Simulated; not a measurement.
# LiCl: infrared lines

LiCl, hexagonal, space group P6₃mc (No. 186); a = 3.800 Å and c = 6.037 Å. The modes were computed with LDA by linear response (a plane-wave cutoff of 1007 eV and 6 × 6 × 4 k-points). Each line is drawn with a width of 6 cm⁻¹, chosen for the plot; the lines are those of transverse modes, and the longitudinal ones of polar modes lie higher.

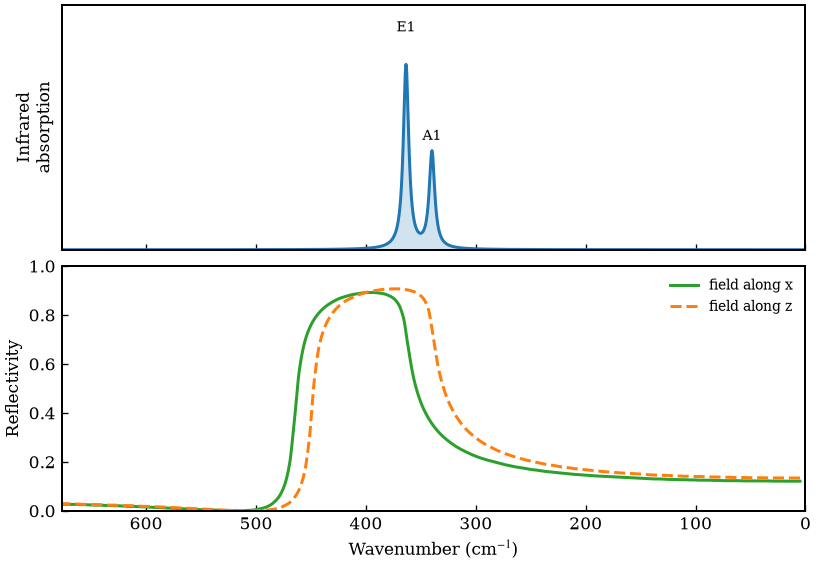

Of the 12 modes at the zone centre three are acoustic. The other 9 lie at six frequencies. In the infrared spectrum the E1 mode at 363.5 cm⁻¹ is the strongest. With the field along x more than 80 % of the light is reflected from about 365 to 445 cm⁻¹: the reststrahlen band. The reflectivity treats each mode as an oscillator whose damping is assumed to be 2 % of its frequency.

```
frequency (cm⁻¹)  modes  infrared (strongest = 100)
            70.3      2                           0
           191.2      1                           0
           339.9      1                          52
           360.1      2                           0
           363.5      2                         100
           391.9      1                           0
```

LiCl normally takes another structure (Fm3̄m).

Cost of the run (DFPT phonons, LDA, LiCl, 4 atoms, k-mesh 6×6×4, cutoff 1006.8 eV): 33 s of wall time on 4 threads of Arm Neoverse V2, shared host.
